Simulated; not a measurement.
# LiAs+ (doublet): PBE, BLYP, r2SCAN, B97M-V, PBE0, B3LYP, wB97M-V over vertical spin and charge gaps, def2-QZVPP

How well do these functionals follow the top wave-function level for LiAs+ (doublet) over vertical spin and charge gaps?

Method: def2-QZVPP, all electrons in the functionals; program: unnamed code, Gaussian basis.

To be run: PBE, BLYP, r2SCAN, B97M-V, PBE0, B3LYP, wB97M-V, at charge 1, doublet; charge 0, singlet; charge 0, triplet; charge 1, quartet.

8 further runs of the same task are left out: 8 set aside as unsound or not needed.

### Step 1. What is computed

The geometry is a PBE0/def2-TZVP stationary point (not a proven minimum). No spin-orbit coupling is included. The filled d shell of As may be among the frozen orbitals whatever the setting's name suggests; the logs give the count.

2 atoms, charge 1, spin multiplicity 2.

Atoms are counted from 1 here; the program's logs count them from 0.

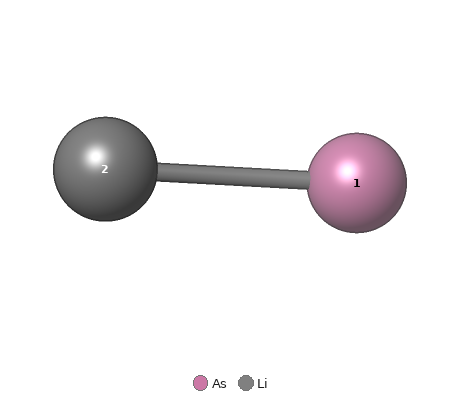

The geometry (arsenic pink, lithium grey); atoms are numbered from 1 in the order of the file.

No dispersion term is added; B97M-V, wB97M-V hold VV10 nonlocal correlation. B3LYP takes the VWN-RPA correlation.

The geometry shown and the zero of energy belong to the point charge 1, doublet. The yardstick, RCCSD(T), and other wave-function levels (R restricted, U unrestricted, valence and pair active spaces) come from earlier runs.

### Step 2. PBE, charge 1, doublet

Input file in.yaml:

```yaml
crystal:
  periodic: [false, false, false]
  atoms:
    - {symbol: As, position_ang: [0.000000, 0.000000, 0.000000]}
    - {symbol: Li, position_ang: [0.000000, 0.000000, 2.701700]}
basis:
  gaussian: {orbitals: "def2-QZVPP.json"}
total_charge: 1
magnetization: {spin_polarized: true, initial_magnetization: 1}
hamiltonian: {xc: {name: PBE}}
output: {orbitals: {seedname: orbitals}}
```

On the command line:

```console
> dft run in.yaml --threads 1 --pin off --events-out ev --progress --plain --max-ram 2393MiB
```

Standard output, cut to the lines that bear on the results:

```text
Functional definition: PBE
  name "PBE"
  cite "Perdew, Burke & Ernzerhof, Phys. Rev. Lett. 77, 3865 (1996) doi:10.1103/PhysRevLett.77.3865"
  parent pbe
[...]
654 factors; their error is unknown
[...]
mean field -61029.10378477 eV, -2242.7781970781 hartree, gradient 6.3e-6 eV, S^2 1.616523; 15 other end points of the search recorded, 0 dependent functions left out
reference -61029.10382141 eV, -2242.7781984246 hartree; 18, 17 occupied and 106, 107 virtual orbitals, 654 factors
Total energy: -61029.10382141 eV, -2242.7781984246 hartree
```

Run time: 24 s. Hardware: 1 thread of Arm Neoverse V2, shared host.

From the report: ⟨S²⟩ of the determinant 1.617 (pure doublet: 0.75). The determinant is far from a pure spin state, so its energy mixes those of several spin states (harmless only where they are near-degenerate, as at dissociation).

### Step 3. PBE, charge 0, singlet

in.yaml, as its differences from that of step 2:

```diff
@@ -7,4 +7,3 @@
   gaussian: {orbitals: "def2-QZVPP.json"}
-total_charge: 1
-magnetization: {spin_polarized: true, initial_magnetization: 1}
+magnetization: {spin_polarized: true, initial_magnetization: 0}
 hamiltonian: {xc: {name: PBE}}
```

Launched as before.

Standard output, cut to the lines that bear on the results:

```text
Functional definition: PBE
  name "PBE"
  cite "Perdew, Burke & Ernzerhof, Phys. Rev. Lett. 77, 3865 (1996) doi:10.1103/PhysRevLett.77.3865"
  parent pbe
[...]
654 factors; their error is unknown
[...]
mean field -61036.03157406 eV, -2243.0327886384 hartree, gradient 1.6e-5 eV, S^2 1.006504; 11 other end points of the search recorded, 0 dependent functions left out
reference -61036.03161960 eV, -2243.0327903123 hartree; 18, 18 occupied and 106, 106 virtual orbitals, 654 factors
Total energy: -61036.03161960 eV, -2243.0327903123 hartree
```

Run time: 23 s. Hardware: 1 thread of Arm Neoverse V2, shared host.

From the report: ⟨S²⟩ of the determinant 1.007 (pure singlet: 0.00). The determinant is far from a pure spin state, so its energy mixes those of several spin states (harmless only where they are near-degenerate, as at dissociation).

From charge 1, doublet: -668.4 kJ/mol.

### Step 4. PBE, charge 0, triplet

in.yaml, as its differences from that of step 3:

```diff
@@ -7,3 +7,3 @@
   gaussian: {orbitals: "def2-QZVPP.json"}
-magnetization: {spin_polarized: true, initial_magnetization: 0}
+magnetization: {spin_polarized: true, initial_magnetization: 2}
 hamiltonian: {xc: {name: PBE}}
```

The command is unchanged.

Standard output, cut to the lines that bear on the results:

```text
Functional definition: PBE
  name "PBE"
  cite "Perdew, Burke & Ernzerhof, Phys. Rev. Lett. 77, 3865 (1996) doi:10.1103/PhysRevLett.77.3865"
  parent pbe
[...]
654 factors; their error is unknown
[...]
mean field -61036.32763539 eV, -2243.0436686917 hartree, gradient 1.7e-5 eV, S^2 2.013652; 4 other end points of the search recorded, 0 dependent functions left out
reference -61036.32768081 eV, -2243.0436703608 hartree; 19, 17 occupied and 105, 107 virtual orbitals, 654 factors
Total energy: -61036.32768081 eV, -2243.0436703608 hartree
```

Wall time 7.5 s (1 thread of Arm Neoverse V2, shared host).

From the report: ⟨S²⟩ of the determinant 2.014 (pure triplet: 2.00).

From charge 1, doublet: -697.0 kJ/mol.

### Step 5. PBE, charge 1, quartet

in.yaml, as its differences from that of step 4:

```diff
@@ -7,3 +7,4 @@
   gaussian: {orbitals: "def2-QZVPP.json"}
-magnetization: {spin_polarized: true, initial_magnetization: 2}
+total_charge: 1
+magnetization: {spin_polarized: true, initial_magnetization: 3}
 hamiltonian: {xc: {name: PBE}}
```

The command is unchanged.

Standard output, cut to the lines that bear on the results:

```text
Functional definition: PBE
  name "PBE"
  cite "Perdew, Burke & Ernzerhof, Phys. Rev. Lett. 77, 3865 (1996) doi:10.1103/PhysRevLett.77.3865"
  parent pbe
[...]
654 factors; their error is unknown
[...]
mean field -61029.60807482 eV, -2242.7967293954 hartree, gradient 6.2e-5 eV, S^2 3.750610; 0 other end points of the search recorded, 0 dependent functions left out
reference -61029.60811485 eV, -2242.7967308665 hartree; 19, 16 occupied and 105, 108 virtual orbitals, 654 factors
Total energy: -61029.60811485 eV, -2242.7967308665 hartree
```

Run time: 2.5 s. Hardware: 1 thread of Arm Neoverse V2, shared host.

From the report: ⟨S²⟩ of the determinant 3.751 (pure quartet: 3.75).

From charge 1, doublet: -48.7 kJ/mol.

### Step 6. BLYP, charge 1, doublet

in.yaml, as its differences from that of step 5:

```diff
@@ -8,4 +8,3 @@
 total_charge: 1
-magnetization: {spin_polarized: true, initial_magnetization: 3}
-hamiltonian: {xc: {name: PBE}}
-output: {orbitals: {seedname: orbitals}}
+magnetization: {spin_polarized: true, initial_magnetization: 1}
+hamiltonian: {xc: {name: BLYP}}
```

Launched as before.

Standard output, cut to the lines that bear on the results:

```text
Functional definition: BLYP
  name "BLYP"
  cite "Becke, Phys. Rev. A 38, 3098 (1988) doi:10.1103/PhysRevA.38.3098"
  cite "Lee, Yang & Parr, Phys. Rev. B 37, 785 (1988) doi:10.1103/PhysRevB.37.785"
[...]
654 factors; their error is unknown
[...]
mean field -61040.44009136 eV, -2243.1947986612 hartree, gradient 1.3e-5 eV, S^2 1.591393; 13 other end points of the search recorded, 0 dependent functions left out
reference -61040.44034295 eV, -2243.1948079069 hartree; 18, 17 occupied and 106, 107 virtual orbitals, 654 factors
Total energy: -61040.44034295 eV, -2243.1948079069 hartree
```

Run time: 24 s. Hardware: 1 thread of Arm Neoverse V2, shared host.

From the report: ⟨S²⟩ of the determinant 1.591 (pure doublet: 0.75). The determinant is far from a pure spin state, so its energy mixes those of several spin states (harmless only where they are near-degenerate, as at dissociation).

### Step 7. BLYP, charge 0, singlet

in.yaml, as its differences from that of step 6:

```diff
@@ -7,4 +7,3 @@
   gaussian: {orbitals: "def2-QZVPP.json"}
-total_charge: 1
-magnetization: {spin_polarized: true, initial_magnetization: 1}
+magnetization: {spin_polarized: true, initial_magnetization: 0}
 hamiltonian: {xc: {name: BLYP}}
```

Same command.

Standard output, cut to the lines that bear on the results:

```text
Functional definition: BLYP
  name "BLYP"
  cite "Becke, Phys. Rev. A 38, 3098 (1988) doi:10.1103/PhysRevA.38.3098"
  cite "Lee, Yang & Parr, Phys. Rev. B 37, 785 (1988) doi:10.1103/PhysRevB.37.785"
[...]
654 factors; their error is unknown
[...]
mean field -61047.28772672 eV, -2243.4464446192 hartree, gradient 6.0e-6 eV, S^2 1.004370; 15 other end points of the search recorded, 0 dependent functions left out
reference -61047.28798417 eV, -2243.4464540801 hartree; 18, 18 occupied and 106, 106 virtual orbitals, 654 factors
Total energy: -61047.28798417 eV, -2243.4464540801 hartree
```

It took 33 s on 1 thread of Arm Neoverse V2, shared host.

From the report: ⟨S²⟩ of the determinant 1.004 (pure singlet: 0.00). The determinant is far from a pure spin state, so its energy mixes those of several spin states (harmless only where they are near-degenerate, as at dissociation).

From charge 1, doublet: -660.7 kJ/mol.

### Step 8. BLYP, charge 0, triplet

in.yaml, as its differences from that of step 7:

```diff
@@ -7,3 +7,3 @@
   gaussian: {orbitals: "def2-QZVPP.json"}
-magnetization: {spin_polarized: true, initial_magnetization: 0}
+magnetization: {spin_polarized: true, initial_magnetization: 2}
 hamiltonian: {xc: {name: BLYP}}
```

Same command.

Standard output, cut to the lines that bear on the results:

```text
Functional definition: BLYP
  name "BLYP"
  cite "Becke, Phys. Rev. A 38, 3098 (1988) doi:10.1103/PhysRevA.38.3098"
  cite "Lee, Yang & Parr, Phys. Rev. B 37, 785 (1988) doi:10.1103/PhysRevB.37.785"
[...]
654 factors; their error is unknown
[...]
mean field -61047.50931150 eV, -2243.4545877097 hartree, gradient 1.1e-5 eV, S^2 2.010813; 6 other end points of the search recorded, 0 dependent functions left out
reference -61047.50956859 eV, -2243.4545971575 hartree; 19, 17 occupied and 105, 107 virtual orbitals, 654 factors
Total energy: -61047.50956859 eV, -2243.4545971575 hartree
```

Wall time 13 s (1 thread of Arm Neoverse V2, shared host).

From the report: ⟨S²⟩ of the determinant 2.011 (pure triplet: 2.00).

From charge 1, doublet: -682.1 kJ/mol.

### Step 9. BLYP, charge 1, quartet

in.yaml, as its differences from that of step 8:

```diff
@@ -7,3 +7,4 @@
   gaussian: {orbitals: "def2-QZVPP.json"}
-magnetization: {spin_polarized: true, initial_magnetization: 2}
+total_charge: 1
+magnetization: {spin_polarized: true, initial_magnetization: 3}
 hamiltonian: {xc: {name: BLYP}}
```

Launched as before.

Standard output, cut to the lines that bear on the results:

```text
Functional definition: BLYP
  name "BLYP"
  cite "Becke, Phys. Rev. A 38, 3098 (1988) doi:10.1103/PhysRevA.38.3098"
  cite "Lee, Yang & Parr, Phys. Rev. B 37, 785 (1988) doi:10.1103/PhysRevB.37.785"
[...]
654 factors; their error is unknown
[...]
mean field -61040.76435120 eV, -2243.2067149905 hartree, gradient 1.5e-5 eV, S^2 3.750461; 0 other end points of the search recorded, 0 dependent functions left out
reference -61040.76460270 eV, -2243.2067242328 hartree; 19, 16 occupied and 105, 108 virtual orbitals, 654 factors
Total energy: -61040.76460270 eV, -2243.2067242328 hartree
```

Run time: 2.8 s. Hardware: 1 thread of Arm Neoverse V2, shared host.

From the report: ⟨S²⟩ of the determinant 3.750 (pure quartet: 3.75).

From charge 1, doublet: -31.3 kJ/mol.

### Step 10. r2SCAN, charge 1, doublet

in.yaml, as its differences from that of step 9:

```diff
@@ -8,3 +8,3 @@
 total_charge: 1
-magnetization: {spin_polarized: true, initial_magnetization: 3}
-hamiltonian: {xc: {name: BLYP}}
+magnetization: {spin_polarized: true, initial_magnetization: 1}
+hamiltonian: {xc: {name: r2SCAN}}
```

The command is unchanged.

Standard output, cut to the lines that bear on the results:

```text
Functional definition: r2SCAN
  name "r2SCAN"
  cite "Furness, Kaplan, Ning, Perdew & Sun, J. Phys. Chem. Lett. 11, 8208 (2020) doi:10.1021/acs.jpclett.0c02405"
  cite "Furness, Kaplan, Ning, Perdew & Sun, J. Phys. Chem. Lett. 11, 9248 (2020) doi:10.1021/acs.jpclett.0c03077"
  parent r2scan
[...]
654 factors; their error is unknown
[...]
mean field -61038.58535264 eV, -2243.1266382702 hartree, gradient 9.6e-6 eV, S^2 1.682566; 12 other end points of the search recorded, 0 dependent functions left out
reference -61038.58536610 eV, -2243.1266387651 hartree; 18, 17 occupied and 106, 107 virtual orbitals, 654 factors
Total energy: -61038.58536610 eV, -2243.1266387651 hartree
```

Wall time 48 s (1 thread of Arm Neoverse V2, shared host); peak memory 0.28 GiB.

From the report: ⟨S²⟩ of the determinant 1.683 (pure doublet: 0.75). The determinant is far from a pure spin state, so its energy mixes those of several spin states (harmless only where they are near-degenerate, as at dissociation).

### Step 11. r2SCAN, charge 0, singlet

in.yaml, as its differences from that of step 10:

```diff
@@ -7,4 +7,3 @@
   gaussian: {orbitals: "def2-QZVPP.json"}
-total_charge: 1
-magnetization: {spin_polarized: true, initial_magnetization: 1}
+magnetization: {spin_polarized: true, initial_magnetization: 0}
 hamiltonian: {xc: {name: r2SCAN}}
```

The command is unchanged.

Standard output, cut to the lines that bear on the results:

```text
Functional definition: r2SCAN
  name "r2SCAN"
  cite "Furness, Kaplan, Ning, Perdew & Sun, J. Phys. Chem. Lett. 11, 8208 (2020) doi:10.1021/acs.jpclett.0c02405"
  cite "Furness, Kaplan, Ning, Perdew & Sun, J. Phys. Chem. Lett. 11, 9248 (2020) doi:10.1021/acs.jpclett.0c03077"
  parent r2scan
[...]
654 factors; their error is unknown
[...]
mean field -61045.41944494 eV, -2243.3777865301 hartree, gradient 1.8e-5 eV, S^2 1.013884; 11 other end points of the search recorded, 0 dependent functions left out
reference -61045.41947370 eV, -2243.3777875869 hartree; 18, 18 occupied and 106, 106 virtual orbitals, 654 factors
Total energy: -61045.41947370 eV, -2243.3777875869 hartree
```

Wall time 52 s (1 thread of Arm Neoverse V2, shared host); peak memory 0.27 GiB.

From the report: ⟨S²⟩ of the determinant 1.014 (pure singlet: 0.00). The determinant is far from a pure spin state, so its energy mixes those of several spin states (harmless only where they are near-degenerate, as at dissociation).

From charge 1, doublet: -659.4 kJ/mol.

### Step 12. r2SCAN, charge 0, triplet

in.yaml, as its differences from that of step 11:

```diff
@@ -7,3 +7,3 @@
   gaussian: {orbitals: "def2-QZVPP.json"}
-magnetization: {spin_polarized: true, initial_magnetization: 0}
+magnetization: {spin_polarized: true, initial_magnetization: 2}
 hamiltonian: {xc: {name: r2SCAN}}
```

The command is unchanged.

Standard output, cut to the lines that bear on the results:

```text
Functional definition: r2SCAN
  name "r2SCAN"
  cite "Furness, Kaplan, Ning, Perdew & Sun, J. Phys. Chem. Lett. 11, 8208 (2020) doi:10.1021/acs.jpclett.0c02405"
  cite "Furness, Kaplan, Ning, Perdew & Sun, J. Phys. Chem. Lett. 11, 9248 (2020) doi:10.1021/acs.jpclett.0c03077"
  parent r2scan
[...]
654 factors; their error is unknown
[...]
mean field -61045.68569498 eV, -2243.3875710384 hartree, gradient 2.0e-5 eV, S^2 2.016841; 7 other end points of the search recorded, 0 dependent functions left out
reference -61045.68572546 eV, -2243.3875721586 hartree; 19, 17 occupied and 105, 107 virtual orbitals, 654 factors
Total energy: -61045.68572546 eV, -2243.3875721586 hartree
```

Wall time 20 s (1 thread of Arm Neoverse V2, shared host).

From the report: ⟨S²⟩ of the determinant 2.017 (pure triplet: 2.00).

From charge 1, doublet: -685.1 kJ/mol.

### Step 13. r2SCAN, charge 1, quartet

in.yaml, as its differences from that of step 12:

```diff
@@ -7,3 +7,4 @@
   gaussian: {orbitals: "def2-QZVPP.json"}
-magnetization: {spin_polarized: true, initial_magnetization: 2}
+total_charge: 1
+magnetization: {spin_polarized: true, initial_magnetization: 3}
 hamiltonian: {xc: {name: r2SCAN}}
```

Launched as before.

Standard output, cut to the lines that bear on the results:

```text
Functional definition: r2SCAN
  name "r2SCAN"
  cite "Furness, Kaplan, Ning, Perdew & Sun, J. Phys. Chem. Lett. 11, 8208 (2020) doi:10.1021/acs.jpclett.0c02405"
  cite "Furness, Kaplan, Ning, Perdew & Sun, J. Phys. Chem. Lett. 11, 9248 (2020) doi:10.1021/acs.jpclett.0c03077"
  parent r2scan
[...]
654 factors; their error is unknown
[...]
mean field -61039.08804447 eV, -2243.1451118544 hartree, gradient 7.3e-6 eV, S^2 3.750902; 0 other end points of the search recorded, 0 dependent functions left out
reference -61039.08805800 eV, -2243.1451123515 hartree; 19, 16 occupied and 105, 108 virtual orbitals, 654 factors
Total energy: -61039.08805800 eV, -2243.1451123515 hartree
```

Run time: 7 s. Hardware: 1 thread of Arm Neoverse V2, shared host.

From the report: ⟨S²⟩ of the determinant 3.751 (pure quartet: 3.75).

From charge 1, doublet: -48.5 kJ/mol.

### Step 14. B97M-V, charge 1, doublet

in.yaml, as its differences from that of step 13:

```diff
@@ -8,3 +8,3 @@
 total_charge: 1
-magnetization: {spin_polarized: true, initial_magnetization: 3}
-hamiltonian: {xc: {name: r2SCAN}}
+magnetization: {spin_polarized: true, initial_magnetization: 1}
+hamiltonian: {xc: {name: B97M-V}}
```

The command is unchanged.

Standard output, cut to the lines that bear on the results:

```text
Functional definition: B97M-V
  name "B97M-V"
  cite "Mardirossian & Head-Gordon, J. Chem. Phys. 142, 074111 (2015) doi:10.1063/1.4907719"
  cite "Becke, J. Chem. Phys. 107, 8554 (1997) doi:10.1063/1.475007"
  cite "Vydrov & Van Voorhis, J. Chem. Phys. 133, 244103 (2010) doi:10.1063/1.3521275"
  # Of w^i u^j: cxij and so on, Table III.
[...]
  gx(w, u) = cx00 + cx01*u + cx02*u^2 + (cx10 + cx11*u)*w
[...]
  gos(w, u) = cos00 + cos01*u + cos03*u^3 + cos10*w + cos32*w^3*u^2
[...]
      + integral(e_c_pw_mod_opposite_spin*gos(b97_w_opposite, b97_u_opposite)) + vv10(b, c)
654 factors; their error is unknown
[...]
mean field -61028.19205504 eV, -2242.7446916284 hartree, gradient 1.1e-5 eV, S^2 1.582781; 15 other end points of the search recorded, 0 dependent functions left out
reference -61028.19210613 eV, -2242.7446935058 hartree; 18, 17 occupied and 106, 107 virtual orbitals, 654 factors
Total energy: -61028.19210613 eV, -2242.7446935058 hartree
```

It took 82 s on 1 thread of Arm Neoverse V2, shared host; peak memory 0.32 GiB.

From the report: ⟨S²⟩ of the determinant 1.583 (pure doublet: 0.75). The determinant is far from a pure spin state, so its energy mixes those of several spin states (harmless only where they are near-degenerate, as at dissociation).

### Step 15. B97M-V, charge 0, singlet

in.yaml, as its differences from that of step 14:

```diff
@@ -7,4 +7,3 @@
   gaussian: {orbitals: "def2-QZVPP.json"}
-total_charge: 1
-magnetization: {spin_polarized: true, initial_magnetization: 1}
+magnetization: {spin_polarized: true, initial_magnetization: 0}
 hamiltonian: {xc: {name: B97M-V}}
```

Launched as before.

Standard output, cut to the lines that bear on the results:

```text
Functional definition: B97M-V
  name "B97M-V"
  cite "Mardirossian & Head-Gordon, J. Chem. Phys. 142, 074111 (2015) doi:10.1063/1.4907719"
  cite "Becke, J. Chem. Phys. 107, 8554 (1997) doi:10.1063/1.475007"
  cite "Vydrov & Van Voorhis, J. Chem. Phys. 133, 244103 (2010) doi:10.1063/1.3521275"
  # Of w^i u^j: cxij and so on, Table III.
[...]
  gx(w, u) = cx00 + cx01*u + cx02*u^2 + (cx10 + cx11*u)*w
[...]
  gos(w, u) = cos00 + cos01*u + cos03*u^3 + cos10*w + cos32*w^3*u^2
[...]
      + integral(e_c_pw_mod_opposite_spin*gos(b97_w_opposite, b97_u_opposite)) + vv10(b, c)
654 factors; their error is unknown
[...]
mean field -61035.02301413 eV, -2242.9957247448 hartree, gradient 1.0e-5 eV, S^2 1.009130; 12 other end points of the search recorded, 0 dependent functions left out
reference -61035.02308413 eV, -2242.9957273172 hartree; 18, 18 occupied and 106, 106 virtual orbitals, 654 factors
Total energy: -61035.02308413 eV, -2242.9957273172 hartree
```

It took 68 s on 1 thread of Arm Neoverse V2, shared host; peak memory 0.32 GiB.

From the report: ⟨S²⟩ of the determinant 1.009 (pure singlet: 0.00). The determinant is far from a pure spin state, so its energy mixes those of several spin states (harmless only where they are near-degenerate, as at dissociation).

From charge 1, doublet: -659.1 kJ/mol.

### Step 16. B97M-V, charge 0, triplet

in.yaml, as its differences from that of step 15:

```diff
@@ -7,3 +7,3 @@
   gaussian: {orbitals: "def2-QZVPP.json"}
-magnetization: {spin_polarized: true, initial_magnetization: 0}
+magnetization: {spin_polarized: true, initial_magnetization: 2}
 hamiltonian: {xc: {name: B97M-V}}
```

Same command.

Standard output, cut to the lines that bear on the results:

```text
Functional definition: B97M-V
  name "B97M-V"
  cite "Mardirossian & Head-Gordon, J. Chem. Phys. 142, 074111 (2015) doi:10.1063/1.4907719"
  cite "Becke, J. Chem. Phys. 107, 8554 (1997) doi:10.1063/1.475007"
  cite "Vydrov & Van Voorhis, J. Chem. Phys. 133, 244103 (2010) doi:10.1063/1.3521275"
  # Of w^i u^j: cxij and so on, Table III.
[...]
  gx(w, u) = cx00 + cx01*u + cx02*u^2 + (cx10 + cx11*u)*w
[...]
  gos(w, u) = cos00 + cos01*u + cos03*u^3 + cos10*w + cos32*w^3*u^2
[...]
      + integral(e_c_pw_mod_opposite_spin*gos(b97_w_opposite, b97_u_opposite)) + vv10(b, c)
654 factors; their error is unknown
[...]
mean field -61035.33364469 eV, -2243.0071402074 hartree, gradient 2.0e-5 eV, S^2 2.018679; 6 other end points of the search recorded, 0 dependent functions left out
reference -61035.33371339 eV, -2243.0071427319 hartree; 19, 17 occupied and 105, 107 virtual orbitals, 654 factors
Total energy: -61035.33371339 eV, -2243.0071427319 hartree
```

It took 34 s on 1 thread of Arm Neoverse V2, shared host; peak memory 0.31 GiB.

From the report: ⟨S²⟩ of the determinant 2.019 (pure triplet: 2.00).

From charge 1, doublet: -689.1 kJ/mol.

(Part 1 of 2 ends here.)
